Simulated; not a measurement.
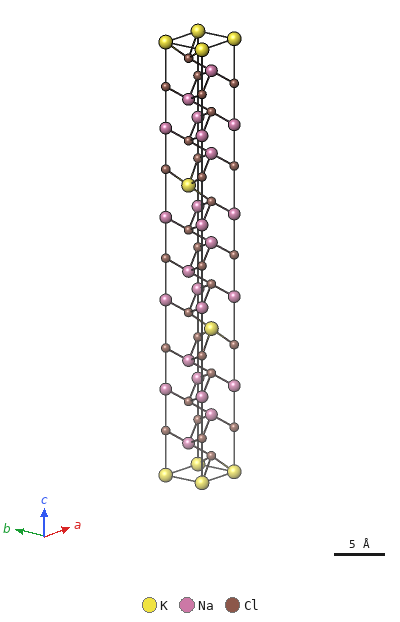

**Figure 1.** The input geometry (ball-and-stick view of the cell 3 times as large as that of the calculation, set on its symmetry axes, seen at an oblique angle). An atom can appear more than once, as a periodic image. Near neighbours in the periodic cell (some may lie outside the picture): K has 6 Cl at 3.06 Å; Na has 6 Cl at 2.80 to 2.85 Å; Cl has 3 K at 3.06 Å and 3 Na at 2.81 Å; Cl has 6 Na at 2.80 to 2.85 Å.

# Run report: KNa₄Cl₅, single-point calculation

The run: single-point calculation of KNa₄Cl₅ (R3m, 10 atoms in the cell). Method and program: DFT PBE, scalar-relativistic, plane waves, PAW, no spin polarisation.

The structure derives from a Materials Project entry.

### Log
```
Warning: crystal.symmetry: narrowed to the stabiliser of the k-point mesh — unitary ops 6 → 2; excluded 4 operations that carry a point of the 9×9×8 mesh (shift [0, 0, 0]) off the mesh (the run samples exactly the mesh kpoints.mp_grid names, as under crystal.symmetry.detect: false, and its converged state has the mesh's symmetry, not the crystal's; ε∞, the Born charges and the force constants of a linear response (`dielectric:` by the response, `phonons.method: dfpt`) are averaged over those of the crystal's operations that the state keeps within a tolerance, where `mesh_tensors`, `unaveraged_element` or `gamma_mean_max_change_ev_ang2` stands beside them; a row that `dielectric.field_direction` solves alone is averaged likewise, with nothing beside; a Γ-centred mesh of equal divisions is mapped onto itself by every operation and keeps the whole group, as does a half-shifted one under kpoints.further_shifts: images)
Engine: dft, aarch64-unknown-linux-gnu
Pseudopotentials: kind: paw
Pseudopotential: K, paw, valence charge 9, recommended cutoff 420 eV (normal), K.paw
Pseudopotential: Na, paw, valence charge 9, recommended cutoff 420 eV (normal), Na.paw
Pseudopotential: Cl, paw, valence charge 7, recommended cutoff 420 eV (normal), Cl.paw
Functional definition: PBE
  parameter kappa = 0.804
  parameter beta = 0.06672455060314922
  exchange = pbe_x(kappa = kappa, mu = beta*pi^2/3)
  correlation = pbe_c(beta = beta)
Crystal: 10 atoms, lattice volume = 234.955 Å³
Basis set: ecut = 420 eV, 4615 PW (Γ), exchange–correlation on 54×54×240 points (8 copies of the dense FFT grid, shifted against one another)
Bands: 50, of which v1, the nominal top of the filled ones, is band 40 counted from 1 (39 counted from 0)
Symmetry: 2 space group operations
k-points: 185 of 648 (time reversal used)
Non-local potential: K, projectors of the file, l = 0: 3, l = 1: 2, l = 2: 2
Non-local potential: Na, projectors of the file, l = 0: 3, l = 1: 2, l = 2: 1
Non-local potential: Cl, projectors of the file, l = 0: 2, l = 1: 2, l = 2: 2
PAW form: soft (Blöchl's): semilocal exchange-correlation on the pseudo side does not see the compensation charge
PAW one-centre angular grid: K, 110 points (default); XC on 64 Gauss nodes
PAW one-centre angular grid: Na, 110 points (default); XC on 64 Gauss nodes
PAW one-centre angular grid: Cl, 110 points (default); XC on 64 Gauss nodes
Initial density: superposition of atomic densities (neutral atoms: chi_scale 0, normalization atom), corrected by the library's trained network
Initial wavefunctions: pseudopotential atomic-orbital guess
Functional: x = pbe(κ = 0.804, μ = 0.2195149727645171), c = pbe(β = 0.06672455060314922)
SCF iter   1: F=—  HF=-12899.277904 eV  |F-HF|=—  |Δ(HF+E_count)|=         —  Δρ=5.25e-4  dr2=3.94e-3  ethr=1.77e-3  ⟨swp⟩=9.9  Hψ=41882  notcnv=0  defer=35
preconditioner: auto → Resta (q_TF=auto, 2.280 Å⁻¹)  ε∞=2.6  [insulator: Δε(μ)=5.122 eV  Ē_g=12.945 eV  σ=0.050 eV  W_gap=1.00  n_scr=60 (ndim 8)  ℏωp=16.4 eV  f_vac=0.039  D(μ)=0.00/eV (n_scr^D=0)  ε∞_Penn≈2.6]
SCF iter   2: F=—  HF=-12899.273985 eV  |F-HF|=—  |Δ(HF+E_count)|=   3.92e-3  Δρ=1.97e-4  dr2=3.89e-4  ethr=4.93e-6  ⟨swp⟩=2.1  Hψ=17002  notcnv=0  defer=153
SCF iter   3: F=—  HF=-12899.273850 eV  |F-HF|=—  |Δ(HF+E_count)|=   1.35e-4  Δρ=8.93e-5  dr2=8.75e-5  ethr=4.87e-7  ⟨swp⟩=2.4  Hψ=12575  notcnv=0  defer=73
automatic band count: iteration 3 solves 49 bands in place of 50: the levels show a gap, and the empty bands left out lie too high to hold charge; the band table lists the bands solved (type scf.n_extra_bands for more)
SCF iter   4: F=—  HF=-12899.273902 eV  |F-HF|=—  |Δ(HF+E_count)|=   5.24e-5  Δρ=3.94e-5  dr2=8.99e-6  ethr=1.09e-7  ⟨swp⟩=2.1  Hψ=11126  notcnv=0  defer=73
SCF iter   5: F=—  HF=-12899.273901 eV  |F-HF|=—  |Δ(HF+E_count)|=   1.34e-6  Δρ=1.10e-5  dr2=3.94e-7  ethr=1.12e-8  ⟨swp⟩=2.1  Hψ=13870  notcnv=0  defer=73
SCF iter   6: F=-12899.273901 eV  HF=-12899.273901 eV  |F-HF|=1.26e-8  |Δ(HF+E_count)|=   1.67e-7  Δρ=3.82e-6  dr2=2.96e-8  ethr=1.25e-10  ⟨swp⟩=10.8  Hψ=40192  notcnv=0
SCF 1 converged in 6 iterations: F = -12899.273901 eV  dr2 = 2.96e-8
  greatest PAW one-centre occupation: 0.999 electrons in one spin orbital (limit 2), on the Na atom at site 3 (counted from 0), in its partial waves of l = 0
```

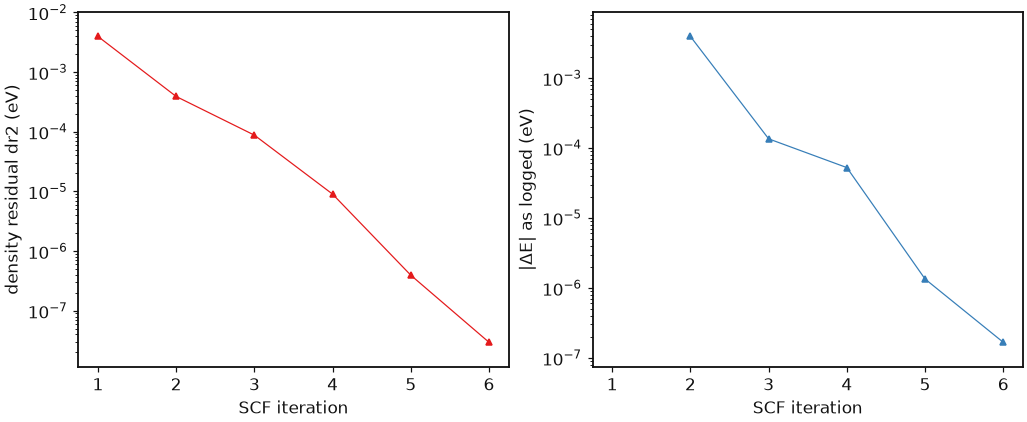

**Figure 2.** Convergence of the self-consistent field: density residual dr2 and size of the energy change against the SCF iteration. The residual falls at every step.

```
SCF converged after 6 iterations
Free energy (F): -12899.273901 eV
Harris-Foulkes:  -12899.273901 eV  (|F-HF|=1.26e-8)
Internal energy: -12899.273901 eV  (E = F + TS)
E sigma→0 (E₀):  -12899.273901 eV
Fermi energy:    3.872797 eV
--- Per-component energies (eV) ---
  E_band       = -1052.928990
  E_kinetic    = 1550.013544
  E_local      = -7070.898682  (includes V_loc(G=0)·N_el)
  E_nonlocal   = 615.520056
  E_hartree    = 2503.888460
  E_xc         = -832.130532
  E_vxc        = -982.379264  (∫ρ·V_xc dr)
  E_paw        = -5131.432955  (= ΣΔE_a)
  E_vpaw       = -172.969560  (= ΣTr[D̂ρ^β])
  E_aug_tail   = 0.000362  (compensation charges beyond the density's cutoff)
  E_ewald      = -4534.234155
  E_smearing   = -0.000000  (= −TS)
  E_closure    = 0.000000  (closes the sum)
  Σ components = -12899.273901   (vs F -12899.273901, Δ=0.00e0)
--- Forces (eV/Å), atoms counted from 1 ---
  atom   1  K     -0.00000003     0.00000002    -0.02052713
  atom   2  Na    -0.00000080     0.00000046    -0.01535758
  atom   3  Na     0.00000065    -0.00000038     0.08661392
  atom   4  Na    -0.00000056     0.00000033     0.03594656
  atom   5  Na     0.00000076    -0.00000044    -0.02070950
  atom   6  Cl     0.00000061    -0.00000035     0.05982886
  atom   7  Cl    -0.00000013     0.00000007    -0.16091675
  atom   8  Cl    -0.00000007     0.00000004     0.02176028
  atom   9  Cl    -0.00000055     0.00000032    -0.02115332
  atom  10  Cl     0.00000005    -0.00000003     0.03449826
  max |Σ_I F_I| component: 1.64e-5 eV/Å
--- Stress (GPa, compression-positive) ---
        1.360218      -0.000001      -0.000002
       -0.000001       1.360217       0.000001
       -0.000002       0.000001       1.275286
  P = ⅓ Tr σ = 1.3319 GPa (13.319 kbar)
--- Band table (eV; the first three rows and the last of 185) ---
  k-point 0: bands = ["-47.6691", "-47.6350", "-47.5160", "-47.4842", "-26.1024", "-19.5983", "-19.5801", "-19.5801", "-19.5636", "-19.5462", "-19.5462", "-19.4483", "-19.4271", "-19.4271", "-19.4140", "-19.3953", "-19.3953", "-11.4249", "-11.3112", "-11.1748", "-11.1319", "-10.9596", "-9.5453", "-9.5453", "-9.3160", "-0.4395", "-0.3076", "0.4376", "0.6477", "0.9642", "0.9642", "1.0458", "1.0458", "1.1591", "1.1591", "1.1807", "1.1807", "1.3140", "1.3140", "1.3191", "6.4265", "7.4397", "7.5139", "8.4629", "8.6314", "8.8524", "10.3825", "10.3825", "11.1430"]
  k-point 1: bands = ["-47.6691", "-47.6350", "-47.5160", "-47.4842", "-26.1024", "-19.5983", "-19.5801", "-19.5801", "-19.5636", "-19.5462", "-19.5462", "-19.4483", "-19.4271", "-19.4271", "-19.4140", "-19.3953", "-19.3953", "-11.4256", "-11.3078", "-11.1853", "-11.1233", "-10.9605", "-9.5453", "-9.5453", "-9.3160", "-0.4580", "-0.2756", "0.3757", "0.7079", "0.9635", "0.9635", "1.0489", "1.0489", "1.1480", "1.1480", "1.1901", "1.1901", "1.3068", "1.3133", "1.3133", "6.4470", "7.2737", "7.6793", "8.4478", "8.6310", "8.8492", "10.3827", "10.3827", "11.1433"]
  k-point 2: bands = ["-47.6691", "-47.6350", "-47.5160", "-47.4842", "-26.1024", "-19.5983", "-19.5801", "-19.5801", "-19.5636", "-19.5462", "-19.5462", "-19.4483", "-19.4271", "-19.4271", "-19.4140", "-19.3953", "-19.3953", "-11.4273", "-11.2985", "-11.2050", "-11.1091", "-10.9627", "-9.5453", "-9.5453", "-9.3160", "-0.4875", "-0.2067", "0.2668", "0.8104", "0.9618", "0.9618", "1.0575", "1.0575", "1.1299", "1.1299", "1.2031", "1.2031", "1.2728", "1.3115", "1.3115", "6.5073", "7.0832", "7.8678", "8.4008", "8.6307", "8.8417", "10.3830", "10.3830", "11.1439"]
  k-point 184: bands = ["-47.6687", "-47.6346", "-47.5155", "-47.4838", "-26.0790", "-19.5980", "-19.5912", "-19.5852", "-19.5636", "-19.5589", "-19.5511", "-19.4460", "-19.4409", "-19.4324", "-19.4131", "-19.4092", "-19.4003", "-11.2091", "-11.0618", "-11.0289", "-10.9371", "-10.8837", "-9.6450", "-9.6065", "-9.4879", "-0.5069", "-0.2973", "-0.2184", "-0.1663", "-0.0338", "0.4420", "0.5520", "0.5784", "0.6957", "0.7048", "0.7665", "0.8222", "0.8560", "0.9923", "1.0727", "8.2481", "8.8712", "9.2286", "9.4818", "9.5568", "9.5710", "9.7695", "10.6723", "10.7525"]
--- Bader charges: 10 sites ---
  site symbol  charge [e]  shift [e]
     0      K      0.8211     0.0000
     1     Na      0.8684     0.0002
     2     Na      0.8701     0.0002
     3     Na      0.8678     0.0002
     4     Na      0.8684     0.0002
     5     Cl     -0.8451     0.0001
     6     Cl     -0.8694     0.0002
     7     Cl     -0.8676     0.0002
     8     Cl     -0.8453     0.0001
     9     Cl     -0.8685     0.0002
  estimated error of the sums over rays = 2.7e-4 e
```

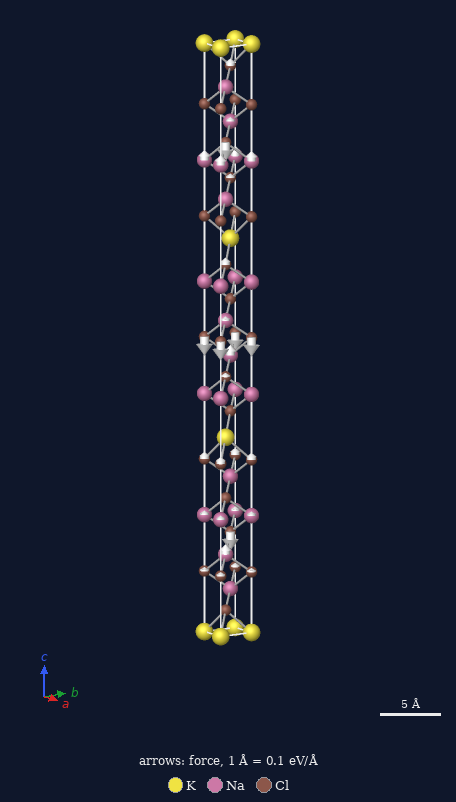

**Figure 3.** Forces on the atoms as white arrows (ball-and-stick view of the cell 3 times as large as that of the calculation, set on its symmetry axes, seen slightly off an axis). The largest act on Cl7 (0.16 eV/Å); Na3 (0.09 eV/Å); Cl6 (0.06 eV/Å). Atoms are counted from 1 in the order of the input and aren't labelled in the picture. The geometry is not a stationary point of this energy.

The run was set up as follows.

### Input
```yaml
crystal:
  lattice:
    - [-2.0173431052, 3.4941407545, 0.0]
    - [-4.0346862104, 0.0, 0.0]
    - [-2.0173431052, 1.1647135848, 16.6661441619]
  atoms:
    - { symbol: K, position: [0.0, 0.0, 0.0] }
    - { symbol: Na, position: [0.5954438, 0.5954438, 0.2136686] }
    - { symbol: Na, position: [0.19867226, 0.19867226, 0.40398322] }
    - { symbol: Na, position: [0.80132774, 0.80132774, 0.59601678] }
    - { symbol: Na, position: [0.4045562, 0.4045562, 0.7863314] }
    - { symbol: Cl, position: [0.70639265, 0.70639265, 0.88082205] }
    - { symbol: Cl, position: [0.4989999686, 0.4989999686, 0.5030000941] }
    - { symbol: Cl, position: [0.10293145, 0.10293145, 0.69120565] }
    - { symbol: Cl, position: [0.29360735, 0.29360735, 0.11917795] }
    - { symbol: Cl, position: [0.89706855, 0.89706855, 0.30879435] }
basis:
  ecutwfc: 420
  fft_grid_basis: typed
kpoints:
  mp_grid: { grid: [9, 9, 8] }
hamiltonian:
  xc: pbe
  pseudopotentials: { kind: paw }
scf:
  occupations: { method: gaussian, width: 0.05 }
output:
  forces: true
  stress: true
  eigenvalues: true
  bader: true
  write_density: true
  volumetric_format: npy
```

Run as:
```bash
dft run input.yaml --threads 2 --pin off --max-ram 4096MiB --backend cpu --events-out ev --progress --plain --runs-dir out
```

### Results in brief

```json
{"quantity": "outcome", "value": "converged"}
{"quantity": "space group (tolerance 0.01 Å)", "value": "R3m (160)"}
{"quantity": "electrons treated", "value": "80"}
{"quantity": "free energy", "value": "−12899.2739 eV"}
{"quantity": "Fermi energy", "value": "3.873 eV"}
{"quantity": "gap on the k-point mesh", "value": "5.11 eV"}
{"quantity": "pressure", "value": "1.33 GPa"}
{"quantity": "largest force (length of the vector)", "value": "0.161 eV/Å"}
{"quantity": "hardware", "value": "2 threads of Arm Neoverse N1, 98 GiB of memory available, shared host"}
{"quantity": "wall time", "value": "2.7 min (CPU time 5.3 min)"}
{"quantity": "peak memory", "value": "1.5 GiB"}
```

### Remarks

Warnings of the run: the k-point mesh lowers the symmetry that the run can use.
